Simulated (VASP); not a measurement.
# Lattice of IrO2 across functionals and dispersion corrections, part 2 of 2

Which functional gives the lattice of IrO2 as experiment finds it, and is a dearer one worth its cost? The start is a cell from a database of measured crystal structures.

VASP 6.6.1, plane waves and PAW; the level of theory is named at each step.

Still holding for the runs below: This run has no spin polarisation, although Ir can carry a moment. The k-mesh is coarse for a metal.

So far. Step 2 (Relaxation with PBE): It ends with a largest force of 0.009 eV/Å and a pressure of 0.03 GPa. The volume lies +2.6 % from that of the database's start. The conventional cell has a = 4.543 and c = 3.187 Å.

## Step 3: Relaxation with LDA

This step: LDA, no spin polarisation; plane waves and PAW (Ir, O) (VASP 6.6.1).

LDA, the lowest rung, knows the local density alone.

INCAR

```
SYSTEM = IrO2
PREC = Accurate
ENCUT = 560
EDIFF = 1E-06
NELM = 100
ISMEAR = -1
SIGMA = 0.05
LREAL = .FALSE.
ALGO = Normal
GGA = CA
NBANDS = 27
LASPH = .TRUE.
LORBIT = 11
LWAVE = .FALSE.
LCHARG = .FALSE.
KPAR = 2
IBRION = 2
NSW = 60
ISIF = 3
EDIFFG = -0.01
```

POSCAR

```
IrO2
1.0
    4.5051000000      0.0000000000      0.0000000000
    0.0000000000      4.5051000000      0.0000000000
    0.0000000000      0.0000000000      3.1586000000
Ir O
2 4
Direct
    0.0000000000      0.0000000000      0.0000000000
    0.5000000000      0.5000000000      0.5000000000
    0.3077000000      0.3077000000      0.0000000000
    0.1923000000      0.8077000000      0.5000000000
    0.6923000000      0.6923000000      0.0000000000
    0.8077000000      0.1923000000      0.5000000000
```

KPOINTS

```
Automatic mesh
0
Gamma
5 5 7
0 0 0
```

PAW data sets: Ir and O (PBE family, release 64).

Launch:

```
> mpirun -np 2 vasp_std
```

Log:

```text
[banner, memory and clock lines left out]
running    2 mpi-ranks, on    1 nodes
 distrk:  each k-point on    1 cores,    2 groups
 distr:  one band on    1 cores,    1 groups

 POSCAR found type information on POSCAR IrO
 POSCAR found :  2 types and       6 ions
|                                                                             |
|               ----> ADVICE to this user running VASP <----                  |
|                                                                             |
|     You enforced a specific xc type in the INCAR file but a different       |
|     [... a line on the potential file left out ...]
|     I HOPE YOU KNOW WHAT YOU ARE DOING!                                     |
|                                                                             |

 LDA part: xc-table for (Slater(with rela. corr.)+CA(PZ))
 , standard interpolation
 POSCAR, INCAR and KPOINTS ok, starting setup
 FFT: planning ... GRIDC
 FFT: planning ... GRID_SOFT
 FFT: planning ... GRID
 WAVECAR not read
 entering main loop
       N       E                     dE             d eps       ncg     rms          rms(c)
DAV:   1     0.478355369947E+03    0.47836E+03   -0.22222E+04  1296   0.164E+03
DAV:   2     0.270326650161E-01   -0.47833E+03   -0.46185E+03  1322   0.459E+02
DAV:   3    -0.546292509046E+02   -0.54656E+02   -0.52565E+02  1794   0.155E+02
DAV:   4    -0.567029422073E+02   -0.20737E+01   -0.20588E+01  1528   0.288E+01
DAV:   5    -0.567502691227E+02   -0.47327E-01   -0.47282E-01  1707   0.468E+00    0.489E+01
DAV:   6    -0.497982465140E+02    0.69520E+01   -0.35379E+01  1940   0.579E+01    0.203E+01
DAV:   7    -0.491058250356E+02    0.69242E+00   -0.50311E+00  1955   0.279E+01    0.146E+01
DAV:   8    -0.489448639773E+02    0.16096E+00   -0.63613E-01  1978   0.953E+00    0.763E-01
DAV:   9    -0.489392360775E+02    0.56279E-02   -0.37250E-02  1395   0.146E+00    0.481E-01
DAV:  10    -0.489361538612E+02    0.30822E-02   -0.10369E-02  1669   0.108E+00    0.324E-01
DAV:  11    -0.489359085192E+02    0.24534E-03   -0.13922E-03  1564   0.258E-01    0.575E-02
DAV:  12    -0.489359079337E+02    0.58557E-06   -0.40835E-05  1454   0.608E-02    0.361E-02
DAV:  13    -0.489359073550E+02    0.57864E-06   -0.20183E-06   940   0.103E-02
   1 F= -.48935907E+02 E0= -.48919094E+02  d E =-.489359E+02
 curvature:   0.00 expect dE= 0.000E+00 dE for cont linesearch  0.000E+00
 trial: gam= 0.00000 g(F)=  0.535E-02 g(S)=  0.189E+00 ort = 0.000E+00 (trialstep = 0.100E+01)
 search vector abs. value=  0.195E+00
 bond charge predicted
       N       E                     dE             d eps       ncg     rms          rms(c)
DAV:   1    -0.497479733834E+02   -0.81207E+00   -0.32641E+01  1410   0.536E+01    0.114E+01
DAV:   2    -0.489522526764E+02    0.79572E+00   -0.20095E+00  1372   0.988E+00    0.612E+00
DAV:   3    -0.488242623624E+02    0.12799E+00   -0.58834E-01  1755   0.747E+00    0.106E+00
DAV:   4    -0.488213373035E+02    0.29251E-02   -0.12825E-02  1622   0.109E+00    0.545E-01
DAV:   5    -0.488207994095E+02    0.53789E-03   -0.16174E-03  1461   0.325E-01    0.591E-02
DAV:   6    -0.488208307350E+02   -0.31326E-04   -0.17237E-04  1889   0.130E-01    0.249E-02
DAV:   7    -0.488208407759E+02   -0.10041E-04   -0.80253E-06  1447   0.276E-02    0.109E-02
DAV:   8    -0.488208421438E+02   -0.13679E-05   -0.13042E-06   797   0.962E-03    0.444E-03
DAV:   9    -0.488208421936E+02   -0.49800E-07   -0.27784E-07   717   0.629E-03
   2 F= -.48820842E+02 E0= -.48804776E+02  d E =0.115065E+00
[...]
3 F= -.48968311E+02 E0= -.48951766E+02  d E =-.324033E-01
[...]
4 F= -.48968319E+02 E0= -.48951781E+02  d E =-.324120E-01
[...]
5 F= -.48971306E+02 E0= -.48954646E+02  d E =-.298690E-02
[...]
6 F= -.48971311E+02 E0= -.48954647E+02  d E =-.299213E-02
[...]
7 F= -.48971907E+02 E0= -.48955071E+02  d E =-.595231E-03
 trial-energy change:   -0.000595  1 .order   -0.000595   -0.002100    0.000911
 step:   0.6094(harm=  0.6094)  dis= 0.00256  next Energy=   -48.972044 (dE=-0.732E-03)
 bond charge predicted
       N       E                     dE             d eps       ncg     rms          rms(c)
DAV:   1    -0.489719769240E+02   -0.70262E-04   -0.52808E-02  1296   0.167E+00    0.748E-02
DAV:   2    -0.489720543177E+02   -0.77394E-04   -0.11298E-03  1677   0.276E-01    0.594E-02
DAV:   3    -0.489720463019E+02    0.80158E-05   -0.15938E-05  1603   0.341E-02    0.362E-02
DAV:   4    -0.489720427616E+02    0.35402E-05   -0.56782E-06  1312   0.186E-02    0.752E-03
DAV:   5    -0.489720427410E+02    0.20596E-07   -0.69346E-07   663   0.966E-03
   8 F= -.48972043E+02 E0= -.48955253E+02  d E =-.731251E-03
 curvature:  -0.42 expect dE=-0.956E-06 dE for cont linesearch -0.422E-07
 trial: gam=-0.01128 g(F)=  0.485E-06 g(S)=  0.182E-05 ort = 0.182E-04 (trialstep = 0.821E+00)
 search vector abs. value=  0.231E-05
 reached required accuracy - stopping structural energy minimisation
```

Wall time 30 s (2 MPI ranks of Intel Xeon 6975P-C (Granite Rapids), shared host); peak memory 0.36 GiB; 59 s of CPU time.

OUTCAR, selected parts (step 3):

```text
 Found     24 irreducible k-points:

   NELECT =      42.0000    total number of electrons

 E-fermi :   6.2629

 k-point     1 :       0.0000    0.0000    0.0000
  band No.  band energies     occupation
    ...
     17       3.6971      2.00000
     18       3.6971      2.00000
     19       3.7962      2.00000
     20       3.8474      2.00000
     21       3.9804      2.00000
     22       7.0735      0.00000
     23       7.5503      0.00000
     24      10.4757      0.00000
     25      10.4757      0.00000
     26      10.5056      0.00000
    ...

 k-point     2 :       0.2000    0.0000    0.0000
  band No.  band energies     occupation
    ...
     17       3.9655      2.00000
     18       4.0605      2.00000
     19       4.3165      2.00000
     20       4.3953      2.00000
     21       4.4709      2.00000
     22       7.1980      0.00000
     23       7.7585      0.00000
     24      10.2365      0.00000
     25      10.2941      0.00000
     26      11.1701      0.00000
    ...

  Total       -0.0036480     -0.0036480     -0.0141189      0.0000000      0.0000000      0.0000000
  in kB       -0.0933782     -0.0933782     -0.3614021      0.0000000      0.0000000      0.0000000
  external PRESSURE =      -0.1827195 kB  Pullay stress =       0.0000000 kB

  energy-cutoff  :      560.00
  volume of cell :       62.59
      direct lattice vectors                 reciprocal lattice vectors
     4.456488593 -0.000000000  0.000000000     0.224391913 -0.000000000  0.000000000
     0.000000000  4.456488593  0.000000000     0.000000000  0.224391913  0.000000000
     0.000000000  0.000000000  3.151638997     0.000000000  0.000000000  0.317295224

 POSITION                                       TOTAL-FORCE (eV/Angst)
 -----------------------------------------------------------------------------------
      0.00000      0.00000      3.15164         0.000000     -0.000000      0.000000
      2.22824      2.22824      1.57582         0.000000     -0.000000      0.000000
      1.37699      1.37699      0.00000         0.001121      0.001121     -0.000000
      0.85125      3.60524      1.57582        -0.001121      0.001121      0.000000
      3.07950      3.07950      0.00000        -0.001121     -0.001121      0.000000
      3.60524      0.85125      1.57582         0.001121     -0.001121      0.000000
 -----------------------------------------------------------------------------------
    total drift:                                0.000000      0.000000      0.000000

  FREE ENERGIE OF THE ION-ELECTRON SYSTEM (eV)
  ---------------------------------------------------
  free  energy   TOTEN  =       -48.9720427410 eV

  energy  without entropy=      -48.9384627604  energy(sigma->0) =      -48.95525275

 total charge
# of ion       s       p       d       tot
------------------------------------------
    1        0.638   0.862   6.933   8.433
    2        0.638   0.862   6.933   8.433
    3        1.536   3.454   0.000   4.991
    4        1.536   3.454   0.000   4.991
    5        1.536   3.454   0.000   4.991
    6        1.536   3.454   0.000   4.991
--------------------------------------------------
tot          7.423  15.540  13.866  36.829

[... 9 parts as in an earlier step ...]

[... 5 further parts left out ...]
```

The PAW data sets were made with PBE, though LDA sets exist; this is a small mismatch.

Relaxation path:

```csv
step,energy less that of the first step (eV),largest force (eV/Å),pressure (GPa),volume (Å³)
1,0.0000,0.1666,-7.00,64.11
2,0.1151,0.2943,17.03,59.87
3,-0.0324,0.0421,-0.11,62.71
4,-0.0324,0.0394,0.04,62.69
5,-0.0354,0.1041,0.16,62.57
6,-0.0354,0.1068,0.16,62.56
7,-0.0360,0.0450,-0.11,62.61
8,-0.0361,0.0016,-0.02,62.59
```

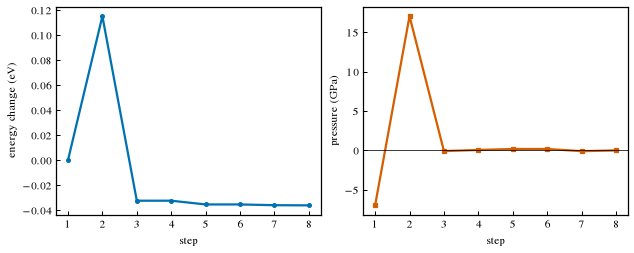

Energy and pressure along the relaxation.

```csv
"conventional cell, symmetrised",before,after,change
a (Å),4.505,4.456,-1.1 %
b (Å),4.505,4.456,-1.1 %
c (Å),3.159,3.152,-0.2 %
volume (Å³/atom),10.68,10.43,-2.4 %
```

The relaxed structure:

```cif
data_structure
_symmetry_space_group_name_H-M 'P 1'
_symmetry_Int_Tables_number 1
_cell_length_a 4.4565
_cell_length_b 4.4565
_cell_length_c 3.1516
_cell_angle_alpha 90.000
_cell_angle_beta 90.000
_cell_angle_gamma 90.000
_cell_volume 62.59
loop_
_atom_site_label
_atom_site_type_symbol
_atom_site_fract_x
_atom_site_fract_y
_atom_site_fract_z
_atom_site_occupancy
Ir1 Ir 0.00000 0.00000 0.00000 1
Ir2 Ir 0.50000 0.50000 0.50000 1
O3 O 0.30899 0.30899 0.00000 1
O4 O 0.19101 0.80899 0.50000 1
O5 O 0.69101 0.69101 0.00000 1
O6 O 0.80899 0.19101 0.50000 1
```

This step gave:

| Quantity | Value |
| --- | --- |
| free energy (TOTEN) | -48.97 eV |
| energy at zero smearing | -48.96 eV |
| Fermi energy | 6.263 eV |
| pressure | -0.01827 GPa |
| SCF cycles over all ionic steps | 54 |

It ends at 10.43 Å³/atom, -2.4 % from the start, with -0.02 GPa left. The conventional cell has a = 4.456 and c = 3.152 Å.

## Step 4: Relaxation with PBE + D3(BJ)

This step: PBE with D3(BJ), no spin polarisation; plane waves and PAW (Ir, O) (VASP 6.6.1).

A dispersion term adds the long-range attraction that semilocal functionals lack. D3 with Becke-Johnson damping keeps a finite attraction at short range.

Edit INCAR of step 3 so:

```diff
@@ -9,3 +9,4 @@
 ALGO = Normal
-GGA = CA
+GGA = PE
+IVDW = 12
 NBANDS = 27
```

POSCAR is that of step 3.

KPOINTS is that of step 3.

Launch:

```
> mpirun -np 2 vasp_std
```

Log:

```text
[... set-up lines as in an earlier step ...]
 entering main loop
       N       E                     dE             d eps       ncg     rms          rms(c)
[... 13 cycles as in an earlier step ...]
   1 F= -.43715269E+02 E0= -.43698396E+02  d E =-.437153E+02
[...]
2 F= -.43692942E+02 E0= -.43675328E+02  d E =0.223273E-01
[...]
3 F= -.43725389E+02 E0= -.43708241E+02  d E =-.101193E-01
[...]
4 F= -.43725388E+02 E0= -.43708245E+02  d E =-.101182E-01
[...]
5 F= -.43725908E+02 E0= -.43708666E+02  d E =-.520916E-03
[...]
6 F= -.43725930E+02 E0= -.43708705E+02  d E =-.542953E-03
[...]
7 F= -.43726102E+02 E0= -.43708842E+02  d E =-.171496E-03
 trial-energy change:   -0.000171  1 .order   -0.000173   -0.000344   -0.000002
 step:   0.8457(harm=  0.8457)  dis= 0.00057  next Energy=   -43.726104 (dE=-0.173E-03)
 reached required accuracy - stopping structural energy minimisation
```

Run time: 31 s. Hardware: 2 MPI ranks; peak memory 0.42 GiB.

Parts of OUTCAR (step 4):

```text
 Edisp (eV)   -1.46644

 Edisp (eV)   -1.46656

  Total      -0.04290    -0.04290    -0.04355     0.00000     0.00000     0.00000
  in kB      -1.05913    -1.05913    -1.07512     0.00000     0.00000     0.00000
  external pressure =       -1.06 kB  Pullay stress =        0.00 kB

 POSITION                                       TOTAL-FORCE (eV/Angst)
 -----------------------------------------------------------------------------------
      4.51694      0.00000      3.18102         0.000000      0.000000      0.000000
      2.25847      2.25847      1.59051        -0.000000      0.000000      0.000000
      1.39357      1.39357      0.00000         0.000026      0.000026      0.000000
      0.86490      3.65204      1.59051        -0.000026      0.000026      0.000000
      3.12336      3.12336      3.18102        -0.000026     -0.000026      0.000000
      3.65204      0.86490      1.59051         0.000026     -0.000026      0.000000
 -----------------------------------------------------------------------------------
    total drift:                                0.000000      0.000000     -0.000000

  FREE ENERGIE OF THE ION-ELECTRON SYSTEM (eV)
  ---------------------------------------------------
  free  energy   TOTEN  =       -43.7261019501 eV

  energy  without entropy=      -43.6915811461  energy(sigma->0) =      -43.70884155

[... 2 parts as in an earlier step ...]

[... 2 further parts left out ...]
[key lines of the parts left out:]
E-fermi :   6.0122
```

The steps of the relaxation:

```csv
step,energy less that of the first step (eV),largest force (eV/Å),pressure (GPa),volume (Å³)
1,0.0000,0.0802,3.71,64.11
2,0.0223,0.0955,-6.49,66.43
3,-0.0101,0.0871,-0.12,64.93
4,-0.0101,0.0872,-0.05,64.91
5,-0.0106,0.0239,0.00,64.91
6,-0.0107,0.0051,-0.01,64.91
7,-0.0108,0.0000,-0.11,64.90
```

```csv
"conventional cell, symmetrised",before,after,change
a (Å),4.505,4.517,+0.3 %
b (Å),4.505,4.517,+0.3 %
c (Å),3.159,3.181,+0.7 %
volume (Å³/atom),10.68,10.82,+1.2 %
```

The relaxed structure:

```xyz
6
Lattice="4.5169 0.0000 0.0000 0.0000 4.5169 0.0000 0.0000 0.0000 3.1810" Properties=species:S:1:pos:R:3 pbc="T T T"
Ir    0.0000    0.0000    0.0000
Ir    2.2585    2.2585    1.5905
O     1.3936    1.3936    0.0000
O     0.8649    3.6520    1.5905
O     3.1234    3.1234    0.0000
O     3.6520    0.8649    1.5905
```

It ends at 10.82 Å³/atom, +1.2 % from the start, with -0.11 GPa left. The conventional cell has a = 4.517 and c = 3.181 Å. Against plain PBE, the dispersion term moves a by -0.6 % and c by -0.2 %.

## Step 5: The cells as a table

This step: relaxed cells at several levels; plane waves and PAW (VASP 6.6.1).

This step runs nothing: it gathers the runs above.

Lengths are those of the conventional cell; cost is the wall time of each run, as given at its step, times its ranks, without the set-up around it. Results by level, by row:

```csv
level,volume (Å³/atom),change from the start (%),a (Å),c (Å),cost (core minutes)
PBE,10.96,2.6,4.543,3.187,1.07
LDA,10.43,-2.4,4.456,3.152,1
PBE + D3(BJ),10.82,1.2,4.517,3.181,1.03
```

## Step 6: Results

| Property | Result |
| --- | --- |
| volume, PBE | 10.96 Å³/atom |
| volume, LDA | 10.43 Å³/atom |
| volume, PBE + D3(BJ) | 10.82 Å³/atom |

**Reading.** For IrO2 the levels give volumes between 10.43 Å³/atom (LDA) and 10.96 Å³/atom (PBE), a spread of 5.1 %, while the cost of the finished runs spans a factor of 1.1. Against the volume of the start, a cell from experiment, PBE + D3(BJ) comes nearest (+1.2 %) and PBE lies farthest (+2.6 %); thermal expansion is in that cell alone. Within 2 % of it: PBE + D3(BJ). The costs hold the number of ionic steps as well as the price of the functional. Against the listed lengths the levels give a from -1.1 % to +0.8 % and c from -0.2 % to +0.9 %. Adding D3(BJ) to PBE changes the volume by -1.3 % (a by -0.6 % and c by -0.2 %). Within 0.02 Å all end in space group P4_2/mnm; the runs can't lower the symmetry of the start. The k-sampling is coarse for a metal, so the Fermi level, pressures and the shape of the cell carry errors. Magnetism was not tested. Spin-orbit coupling is left out. Each is a single relaxation on the plane waves of the start cell, so larger changes of volume carry a basis-set error that was not tested here. Zero-point and thermal expansion are not included.

[Lines on the potential files, build, host, timing and source positions are cut from VASP's logs without a mark.]

[Logs are printed without paths, hosts, clocks, repeated set-up lines and the standing remarks that a program may print on its own settings, such as how far it seeks lower states.]

[Hosts, paths, dates, database ids (printed as entryN), source tags and the programs' standing remarks are cut or masked in the printed files.]

[A measured line is paired with the nearest computed mode of its activity, which favours agreement.]

[In band tables of VASP the shares of atoms and orbitals are scaled to a sum of 1 inside the atoms' spheres.]
